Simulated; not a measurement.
# Single-point calculation, with input and output: VW15Se32 (charge −1) (part 1 of 2)

System: VW15Se32 (defect cell, 48 atoms in the cell, total charge −1).
Method: DFT, PBE, dispersion d3bj, plane waves, PAW, spin-polarised.

The structure derives from a Materials Project entry.

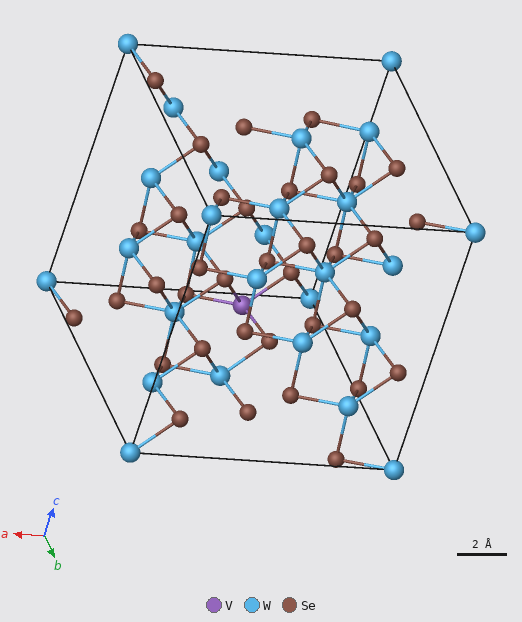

Fig. 1: The structure as given in the input (ball-and-stick view of the cell of the calculation, seen at an oblique angle). An atom can appear more than once, as a periodic image.

The input
```yaml
crystal:
  lattice:
    - [1.6395048625, 8.5191171635, 7.0056146714]
    - [8.1975243127, -2.8397057211, -7.0056146714]
    - [-8.1975243127, 2.8397057211, -7.0056146714]
  atoms:
    - { symbol: V, position: [0.3748822091, 0.2498822091, 0.125], spin: 2.0 }
    - { symbol: W, position: [0.2501481305, 0.5001240655, 0.750024065] }
    - { symbol: W, position: [0.2497703627, 0.9995326417, 0.250237721] }
    - { symbol: W, position: [0.5001079016, 0.5003062521, -0.0001983506] }
    - { symbol: W, position: [0.499955178, 1.0000185227, 0.4999366553] }
    - { symbol: W, position: [0.7500818674, 1.0000185227, 0.7500633447] }
    - { symbol: W, position: [-0.0007050793, 0.9995326417, -0.000237721] }
    - { symbol: W, position: [0.3751352372, 0.7501352372, 0.625] }
    - { symbol: W, position: [0.6248065476, 0.7497581046, 0.875048443] }
    - { symbol: W, position: [0.6254551317, 0.2500109059, 0.3754442258] }
    - { symbol: W, position: [0.874814514, 0.749814514, 0.125] }
    - { symbol: W, position: [0.8756534695, 0.2506534695, 0.625] }
    - { symbol: W, position: [0.1245666801, 0.2500109059, 0.8745557742] }
    - { symbol: W, position: [0.7505046027, 0.5003062521, 0.2501983506] }
    - { symbol: W, position: [0.0001000005, 0.5001240655, 0.499975935] }
    - { symbol: W, position: [0.1247096616, 0.7497581046, 0.374951557] }
    - { symbol: Se, position: [0.3341288478, 0.2136299671, 0.8848643174] }
    - { symbol: Se, position: [0.2084577412, 0.4631610294, 0.5047032882] }
    - { symbol: Se, position: [0.2117776544, 0.9689575054, 0.007179851] }
    - { symbol: Se, position: [0.4581596521, 0.4626272442, 0.7546563341] }
    - { symbol: Se, position: [0.4582700427, 0.9632733218, 0.2546195998] }
    - { symbol: Se, position: [0.7085923445, 0.9634938364, 0.5049014919] }
    - { symbol: Se, position: [0.958653722, 0.9632733218, 0.7550032791] }
    - { symbol: Se, position: [0.3332655831, 0.7130504362, 0.379589149] }
    - { symbol: Se, position: [0.5834612872, 0.7130504362, 0.6297848531] }
    - { symbol: Se, position: [0.5787656497, 0.2136299671, 0.1295011194] }
    - { symbol: Se, position: [0.8335160779, 0.7129685292, 0.8798217822] }
    - { symbol: Se, position: [0.8333844239, 0.2131769252, 0.3793518907] }
    - { symbol: Se, position: [0.0838250345, 0.2131769252, 0.6297925013] }
    - { symbol: Se, position: [0.7079644076, 0.4627764587, 0.0048120511] }
    - { symbol: Se, position: [0.9579709101, 0.4626272442, 0.2544675921] }
    - { symbol: Se, position: [0.083146747, 0.7129685292, 0.1294524514] }
    - { symbol: Se, position: [0.3332655831, 0.9536764341, 0.6202151469] }
    - { symbol: Se, position: [0.2117776544, 0.2045978034, 0.242820149] }
    - { symbol: Se, position: [0.2084577412, 0.703754453, 0.7452967118] }
    - { symbol: Se, position: [0.4582700427, 0.2036504429, 0.4949967209] }
    - { symbol: Se, position: [0.4581596521, 0.703503318, 0.9955324079] }
    - { symbol: Se, position: [0.7079644076, 0.7031523565, 0.2451879489] }
    - { symbol: Se, position: [0.9579709101, 0.703503318, 0.4953436659] }
    - { symbol: Se, position: [0.3341288478, 0.4492645303, 0.1204988806] }
    - { symbol: Se, position: [0.5787656497, 0.4492645303, 0.3651356826] }
    - { symbol: Se, position: [0.5834612872, 0.9536764341, 0.870410851] }
    - { symbol: Se, position: [0.8333844239, 0.4540325332, 0.6202074987] }
    - { symbol: Se, position: [0.8335160779, 0.9536942957, 0.1205475486] }
    - { symbol: Se, position: [0.083146747, 0.9536942957, 0.3701782178] }
    - { symbol: Se, position: [0.7085923445, 0.2036908526, 0.7450985081] }
    - { symbol: Se, position: [0.958653722, 0.2036504429, 0.9953804002] }
    - { symbol: Se, position: [0.0838250345, 0.4540325332, 0.8706481093] }
  host:
    lattice:
      - [3.2790097251, 0.0, 0.0]
      - [-1.6395048626, 2.8397057211, 0.0]
      - [0.0, 0.0, 7.0056146714]
    atoms:
      - { symbol: W, position: [0.0, 0.0, 0.0] }
      - { symbol: Se, position: [0.3333333333, 0.6666666667, 0.2405572697] }
      - { symbol: Se, position: [0.3333333333, 0.6666666667, 0.7594427303] }
total_charge: -1
basis:
  ecutwfc: "300 eV"
  xc_grid: 2
kpoints:
  mp_grid: { grid: [2, 2, 2], shift: [0.5, 0.5, 0.5] }
hamiltonian:
  xc: pbe
  dispersion: d3bj
scf:
  occupations: { method: tetrahedron }
output:
  forces: true
  eigenvalues: true
magnetization:
  spin_polarized: true
```

Machine: 4 threads of Intel Xeon (Granite Rapids), 32 GiB of memory available, shared host.

Run as:
```bash
dft run input.yaml --threads 4 --pin off --max-ram 10240MiB --backend cpu --events-out ev --progress --plain --runs-dir out
```

Output
```
Warning: output.forces, output.stress, relax.cell or npt_langevin: where a Kohn–Sham band that disperses or a degenerate level is filled in part under the method tetrahedron, the forces or the stress that this run publishes need not agree with its energy (scf.occupations.method in the input reference, under Limitations); prefer a smearing scheme for the forces or the stress
Warning: basis.ecutwfc = 300 eV is below the records' recommended 420 eV, and the density's cutoff is lower with it unless basis.ecutrho_ratio is high enough to keep the records' density cutoff: compare with a run at a higher cutoff
band count auto-derived: 451 (N_el = 736.0; filled up to band 368; 443 by the electrons, moments and atoms)
Engine: dft, x86_64-unknown-linux-gnu
Pseudopotentials: kind: paw
Pseudopotential: V, paw, valence charge 13, recommended cutoff 420 eV (normal), V.paw
Pseudopotential: W, paw, valence charge 14, recommended cutoff 420 eV (normal), W.paw
Pseudopotential: Se, paw, valence charge 16, recommended cutoff 420 eV (normal), Se.paw
Functional definition: PBE
  parameter kappa = 0.804
  parameter beta = 0.06672455060314922
  exchange = pbe_x(kappa = kappa, mu = beta*pi^2/3)
  correlation = pbe_c(beta = beta)
Crystal: 48 atoms, lattice volume = 1043.716 Å³
Basis set: ecut = 300 eV, 12285 PW (Γ), exchange–correlation on 128×128×128 points (8 copies of the dense FFT grid, shifted against one another)
Bands: 451, of which v1, the nominal top of the filled ones, is band 368 counted from 1 (367 counted from 0)
Symmetry: 4 space group operations
Space group: Imm2 (ITA 44), of the structure as read, at distance tolerance 1.0e-4 Å
Magnetic group: BNS 44.229 (UNI 327), of the structure as read, at distance tolerance 1.0e-4 Å
k-points: 4 of 8 (time reversal used)
Non-local potential: V, projectors of the file, l = 0: 3, l = 1: 2, l = 2: 3, l = 3: 1
Non-local potential: W, projectors of the file, l = 0: 3, l = 1: 2, l = 2: 2, l = 3: 1
Non-local potential: Se, projectors of the file, l = 0: 2, l = 1: 2, l = 2: 3, l = 3: 1
PAW form: soft (Blöchl's): semilocal exchange-correlation on the pseudo side does not see the compensation charge
PAW one-centre angular grid: V, 590 points (default); XC on 64 Gauss nodes
PAW one-centre angular grid: W, 590 points (default); XC on 64 Gauss nodes
PAW one-centre angular grid: Se, 590 points (default); XC on 64 Gauss nodes
Initial density: superposition of atomic densities (chi_scale 0.1, normalization cell, long waves kept (reshape's long-wave potential 0.24 eV rms))
Starting moments: Σ|m| = 2 μB on 1 of 48 sites
Initial wavefunctions: pseudopotential atomic-orbital guess
Functional: x = pbe(κ = 0.804, μ = 0.2195149727645171), c = pbe(β = 0.06672455060314922)
SCF iter   1: F=—  HF=-333755.379365 eV  |F-HF|=—  |Δ(HF+E_count)|=         —  Δρ=7.40e-2 (↑5.38e-2 ↓7.40e-2)  dr2=4.11e2  dr2_m=1.16e0  M=2.221 μB ∫|m|=2.353 μB  β_m=0.30  ethr=3.10e-3  ⟨swp⟩=6.0  Hψ=14682  notcnv=0  defer=85
preconditioner: auto → Kerker (q_TF=auto, 2.574 Å⁻¹)  [metal: no gap  n_scr=304 (ndim 8)  ℏωp=19.5 eV  f_vac=0.107]
spin=Collinear: Kerker preconditioning applied to the charge; magnetization (m = ρ↑ − ρ↓) channel mixes plain (no charge-response kernel on spin).
SCF iter   2: F=—  HF=-333738.531849 eV  |F-HF|=—  |Δ(HF+E_count)|=    1.68e1  Δρ=4.24e-2 (↑4.24e-2 ↓2.03e-2)  dr2=4.66e1  dr2_m=1.71e0  M=0.000 μB ∫|m|=0.532 μB  β_m=0.30  ethr=3.10e-3  ⟨swp⟩=3.1  Hψ=7687  notcnv=0  defer=589
preconditioner: auto → Resta (q_TF=auto, 2.574 Å⁻¹)  ε∞=5.5  [insulator: Δε(μ)=1.320 eV  Ē_g=9.225 eV  n_scr=304 (ndim 8)  ℏωp=19.5 eV  f_vac=0.107  ε∞_Penn≈5.5]
spin=Collinear: Resta preconditioning applied to the charge; magnetization (m = ρ↑ − ρ↓) channel mixes plain (no charge-response kernel on spin).
SCF iter   3: F=—  HF=-333731.886199 eV  |F-HF|=—  |Δ(HF+E_count)|=    6.65e0  Δρ=2.13e-2 (↑2.13e-2 ↓1.17e-2)  dr2=1.30e1  dr2_m=5.69e-1  M=0.000 μB ∫|m|=0.862 μB  β_m=0.30  ethr=3.10e-3  ⟨swp⟩=3.2  Hψ=7585  notcnv=0  defer=592
SCF iter   4: F=—  HF=-333729.814315 eV  |F-HF|=—  |Δ(HF+E_count)|=    2.07e0  Δρ=1.85e-2 (↑1.22e-2 ↓1.85e-2)  dr2=1.95e1  dr2_m=1.36e-1  M=0.000 μB ∫|m|=1.089 μB  β_m=0.30  ethr=1.77e-3  ⟨swp⟩=3.6  Hψ=8464  notcnv=0  defer=610
SCF iter   5: F=—  HF=-333729.410884 eV  |F-HF|=—  |Δ(HF+E_count)|=   4.03e-1  Δρ=1.69e-2 (↑1.69e-2 ↓6.64e-3)  dr2=1.02e1  dr2_m=2.92e-1  M=0.000 μB ∫|m|=0.527 μB  β_m=0.30  ethr=1.77e-3  ⟨swp⟩=3.6  Hψ=9544  notcnv=0  defer=591
SCF iter   6: F=—  HF=-333728.712728 eV  |F-HF|=—  |Δ(HF+E_count)|=   6.98e-1  Δρ=4.54e-3 (↑2.51e-3 ↓4.54e-3)  dr2=2.39e-1  dr2_m=8.54e-2  M=0.000 μB ∫|m|=0.690 μB  β_m=0.30  ethr=1.38e-3  ⟨swp⟩=3.2  Hψ=8866  notcnv=0  defer=589
SCF iter   7: F=—  HF=-333728.720072 eV  |F-HF|=—  |Δ(HF+E_count)|=   7.34e-3  Δρ=3.51e-3 (↑1.57e-3 ↓3.51e-3)  dr2=9.46e-2  dr2_m=5.67e-2  M=0.000 μB ∫|m|=0.622 μB  β_m=0.30  ethr=3.24e-5  ⟨swp⟩=2.8  Hψ=5079  notcnv=0  defer=589
SCF iter   8: F=—  HF=-333728.737258 eV  |F-HF|=—  |Δ(HF+E_count)|=   1.72e-2  Δρ=2.82e-3 (↑2.82e-3 ↓1.57e-3)  dr2=3.77e-2  dr2_m=4.36e-2  M=0.000 μB ∫|m|=0.539 μB  β_m=0.30  ethr=1.29e-5  ⟨swp⟩=3.5  Hψ=5197  notcnv=0  defer=589
Mixer restart at iter 8: flushing history
spin-set hold released at iteration 8 (site moments contracting): the magnetisation degrees of freedom join the quasi-Newton model from the next iteration; the mixer history was flushed
SCF iter   9: F=—  HF=-333728.746631 eV  |F-HF|=—  |Δ(HF+E_count)|=   9.37e-3  Δρ=2.54e-3 (↑9.20e-4 ↓2.54e-3)  dr2=6.59e-2  dr2_m=2.67e-2  M=0.000 μB ∫|m|=0.500 μB  β_m=0.41  ethr=5.12e-6  ⟨swp⟩=4.0  Hψ=6044  notcnv=0  defer=589
SCF iter  10: F=—  HF=-333728.759756 eV  |F-HF|=—  |Δ(HF+E_count)|=   1.31e-2  Δρ=2.83e-3 (↑2.83e-3 ↓3.45e-4)  dr2=1.42e-1  dr2_m=2.07e-2  M=0.000 μB ∫|m|=0.416 μB  β_m=0.11  ethr=5.12e-6  ⟨swp⟩=4.4  Hψ=6183  notcnv=0  defer=589
SCF iter  11: F=—  HF=-333728.756477 eV  |F-HF|=—  |Δ(HF+E_count)|=   3.28e-3  Δρ=1.20e-3 (↑1.20e-3 ↓1.05e-3)  dr2=2.51e-3  dr2_m=1.18e-2  M=0.000 μB ∫|m|=0.376 μB  β_m=0.23  ethr=5.12e-6  ⟨swp⟩=3.5  Hψ=5995  notcnv=0  defer=589
SCF iter  12: F=—  HF=-333728.765125 eV  |F-HF|=—  |Δ(HF+E_count)|=   8.65e-3  Δρ=5.52e-4 (↑4.66e-4 ↓5.52e-4)  dr2=6.06e-4  dr2_m=2.44e-3  M=0.000 μB ∫|m|=0.233 μB  β_m=0.44  ethr=3.41e-7  ⟨swp⟩=4.1  Hψ=5827  notcnv=0  defer=589
SCF iter  13: F=—  HF=-333728.768328 eV  |F-HF|=—  |Δ(HF+E_count)|=   3.20e-3  Δρ=1.06e-4 (↑1.06e-4 ↓9.18e-5)  dr2=4.96e-5  dr2_m=7.87e-5  M=0.000 μB ∫|m|=0.073 μB  β_m=0.71  ethr=8.23e-8  ⟨swp⟩=5.1  Hψ=7152  notcnv=0  defer=589
SCF iter  14: F=—  HF=-333728.770021 eV  |F-HF|=—  |Δ(HF+E_count)|=   1.69e-3  Δρ=5.74e-5 (↑3.77e-5 ↓5.74e-5)  dr2=2.27e-5  dr2_m=1.95e-5  M=0.000 μB ∫|m|=0.035 μB  β_m=0.85  ethr=6.74e-9  ⟨swp⟩=3.6  Hψ=6845  notcnv=0  defer=589
SCF iter  15: F=—  HF=-333728.770067 eV  |F-HF|=—  |Δ(HF+E_count)|=   4.62e-5  Δρ=2.30e-5 (↑2.03e-5 ↓2.30e-5)  dr2=4.44e-5  dr2_m=1.21e-6  M=0.000 μB ∫|m|=0.009 μB  β_m=0.82  ethr=3.08e-9  ⟨swp⟩=5.0  Hψ=6491  notcnv=0  defer=589
SCF iter  16: F=—  HF=-333728.770070 eV  |F-HF|=—  |Δ(HF+E_count)|=   2.99e-6  Δρ=1.08e-5 (↑9.09e-6 ↓1.08e-5)  dr2=8.97e-6  dr2_m=2.47e-7  M=0.000 μB ∫|m|=0.004 μB  β_m=0.91  ethr=3.08e-9  ⟨swp⟩=3.6  Hψ=6131  notcnv=0  defer=589
SCF iter  17: F=—  HF=-333728.770078 eV  |F-HF|=—  |Δ(HF+E_count)|=   8.03e-6  Δρ=7.89e-6 (↑7.53e-6 ↓7.89e-6)  dr2=6.00e-6  dr2_m=3.59e-9  M=0.000 μB ∫|m|=0.000 μB  β_m=0.78  ethr=1.22e-9  ⟨swp⟩=3.9  Hψ=5007  notcnv=0  defer=589
SCF iter  18: F=—  HF=-333728.770079 eV  |F-HF|=—  |Δ(HF+E_count)|=   5.80e-7  Δρ=3.19e-6 (↑3.19e-6 ↓3.12e-6)  dr2=8.70e-7  dr2_m=5.85e-9  M=0.000 μB ∫|m|=0.000 μB  β_m=0.74  ethr=8.15e-10  ⟨swp⟩=3.6  Hψ=4067  notcnv=0  defer=589
SCF iter  19: F=—  HF=-333728.770079 eV  |F-HF|=—  |Δ(HF+E_count)|=   3.94e-8  Δρ=1.14e-6 (↑1.14e-6 ↓1.13e-6)  dr2=1.32e-7  dr2_m=2.58e-9  M=0.000 μB ∫|m|=0.000 μB  β_m=0.69  ethr=1.18e-10  ⟨swp⟩=3.5  Hψ=4241  notcnv=0  defer=589
iter 20 did not close the SCF: its close was put off for a magnetic moment that had not settled (scf_convergence_deferred on its scf_iter line)
SCF iter  20: F=-333728.770079 eV  HF=-333728.770079 eV  |F-HF|=1.09e-8  |Δ(HF+E_count)|=   2.58e-8  Δρ=6.33e-7 (↑6.33e-7 ↓4.56e-7)  dr2=1.88e-8  dr2_m=1.00e-9  M=0.000 μB ∫|m|=0.000 μB  β_m=0.70  ethr=1.36e-11  ⟨swp⟩=8.1  Hψ=12728  notcnv=0
SCF iter  21: F=-333728.770079 eV  HF=-333728.770079 eV  |F-HF|=1.63e-9  |Δ(HF+E_count)|=   2.91e-9  Δρ=3.19e-7 (↑2.75e-7 ↓3.19e-7)  dr2=3.77e-9  dr2_m=5.31e-10  M=0.000 μB ∫|m|=0.000 μB  ethr=2.55e-12  ⟨swp⟩=1.0  Hψ=7737  notcnv=0
SCF 1 converged in 21 iterations: F = -333728.770079 eV  dr2 = 3.77e-9
  greatest PAW one-centre occupation: 1.002 electrons in one spin orbital (limit 2), on the V atom at site 0 (counted from 0), in its partial waves of l = 1
```

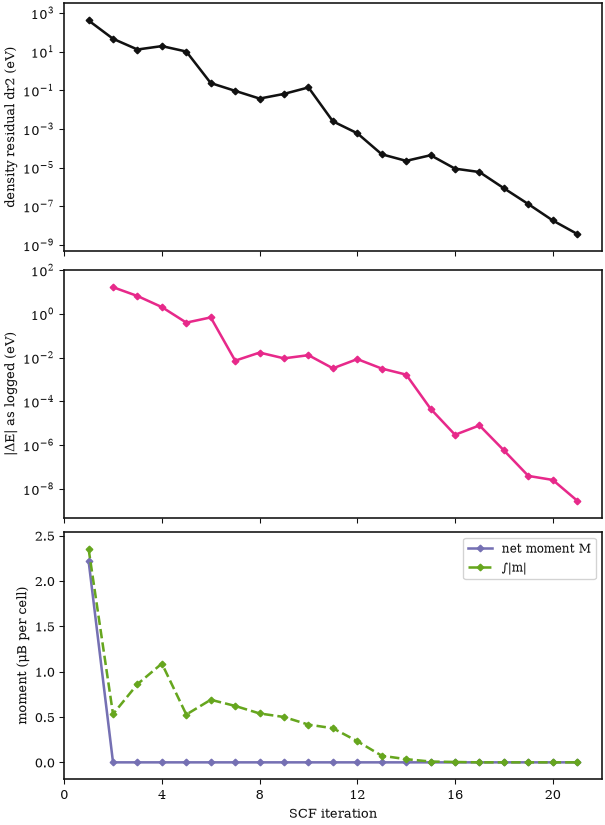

Fig. 2: Convergence of the self-consistent field: density residual dr2, size of the energy change and magnetic moment against the SCF iteration. The residual comes down, with one marked jump up, by a factor of about 2, at step 10. The net moment goes from 2.2 to 0.0 μB per cell, and ∫|m| falls to zero.

```
WARN: the starting moments were not kept: the SCF closed with an absolute magnetisation of 1.5e-4 μB, where they sum to 2 μB in size (1 site). That is at most 0.1 of that sum. Measured as dr2_m measures the in/out step, that magnetisation stands 6.5e-10 eV from none, at or under the dr2_threshold of 1.0e-7 eV: it is no larger than a step whose dr2_m would equal this threshold. The system may hold no moment; this SCF shows only that its start led to no more than that. To try another start: raise the starting moments (crystal.atoms[].spin, magnetization.per_species, magnetization.initial_magnetization, or on a non-collinear deck that types none of these the spinor_matrix: blocks that start its atoms; where the total moment is fixed, keep their sum and leave initial_magnetization as it is; typed ones take the place of any that the run laid by itself, positive ones on a crystal's lanthanoids without a Hubbard term where scf.initial_density.shell_occupations: [] is typed) or, if the notice of its spin-set hold's release reads "site moments contracting" or "site moments show no strong build", lengthen the hold (scf.mixing.spin_hold: { on: { confirm: 4 } }). Each may lead to a state that holds a moment. A second SCF, from the converged charge density, with the starting moments and any scf.initial_density.shell_occupations laid on it anew, would have followed, and was not run: the deck does not ask for one (magnetization.retry_lost_moments is false, the default). To let it run, set magnetization.retry_lost_moments: true and run the deck again, where that key's refused combinations let it; where memory then withholds it, that run's warning says so.
this state was not tested for a lower state beside it, because cold or Methfessel-Paxton smearing, or corrected tetrahedra, fill the levels in a way that the test cannot read (fill_not_monotonic; see scf.lower_state_search)
SCF converged after 21 iterations
Magnetization: 0.0000 μB (368.0000 up, 368.0000 down)
Absolute magnetization: 0.0002 μB (∫|ρ↑−ρ↓|, with the PAW one-centre terms)
Spin contamination: 0.0000 ħ² per cell (⟨S²⟩ above its minimum at these occupations)
Per-site moments (μB) at R_I (Å): [(-1.924727176357969e-5, 1.0235719719409253), (-6.839198304609004e-7, 1.0455685408919364), (7.496766271371257e-6, 1.043995824247538), (7.3972310693067005e-6, 1.043985862054333), (-1.0014651811634804e-6, 1.0454612744908136), (-1.0014651812605942e-6, 1.0454612744908138), (7.496766271553846e-6, 1.0439958242475393), (3.1859236191278455e-7, 1.0456171619297352), (-2.279542284291377e-6, 1.0459456308145183), (7.921151428145757e-6, 1.0439412662356051), (-1.2602237814130073e-6, 1.0455094314477031), (-2.2310242567524806e-6, 1.0461878170344363), (7.921151428127952e-6, 1.043941266235605), (7.397231069265339e-6, 1.043985862054333), (-6.839198303815032e-7, 1.045568540891936), (-2.2795422841912647e-6, 1.0459456308145176), (-7.848398439464681e-7, 1.0235719719409253), (1.9412688562064534e-8, 1.0456171619297352), (-7.920517450142351e-7, 1.0235957063069767), (-4.655770091965381e-7, 1.0440970707204553), (-1.5098073466521238e-6, 1.0447091900118017), (3.3420107619680747e-7, 1.0454612744908136), (-1.5098073468081564e-6, 1.044709190011801), (1.379251628229667e-7, 1.0456013604109438), (1.3792516262527654e-7, 1.0456013604109435), (-7.848398439755118e-7, 1.0235719719409253), (-3.4323315048203557e-7, 1.0442087204180712), (-4.989703269490684e-7, 1.0442196311645404), (-4.989703270937696e-7, 1.0442196311645404), (-1.4857496585902985e-6, 1.0446791356015936), (-4.6557700910940846e-7, 1.0440970707204558), (-3.4323315034607096e-7, 1.0442087204180712), (1.3792516292463728e-7, 1.0456013604109444), (-7.920517449240618e-7, 1.0235957063069776), (1.9412688634987543e-8, 1.0456171619297354), (-1.5098073469282148e-6, 1.0447091900117997), (-4.655770089599637e-7, 1.044097070720457), (-1.4857496583899868e-6, 1.0446791356015948), (-4.655770089762286e-7, 1.0440970707204564), (-7.848398441019356e-7, 1.023571971940926), (-7.848398439488945e-7, 1.0235719719409253), (1.3792516298309875e-7, 1.0456013604109446), (-4.989703270740899e-7, 1.0442196311645404), (-3.43233150156696e-7, 1.0442087204180712), (-3.432331502216535e-7, 1.0442087204180706), (3.3420107626817375e-7, 1.0454612744908138), (-1.5098073468841327e-6, 1.0447091900117997), (-4.989703271006762e-7, 1.0442196311645404)]
Free energy (F): -333728.770079 eV
Harris-Foulkes:  -333728.770079 eV  (|F-HF|=1.63e-9)
Internal energy: -333728.770079 eV  (E = F + TS)
E sigma→0 (E₀):  -333728.770079 eV
Fermi energy:    11.440690 eV
```

Time and hardware: the run behind this (48 atoms in its input) took 2.4 min on 4 threads of Intel Xeon 6975P-C (Granite Rapids). The machine was shared, so the time is rough. The program was a development build.
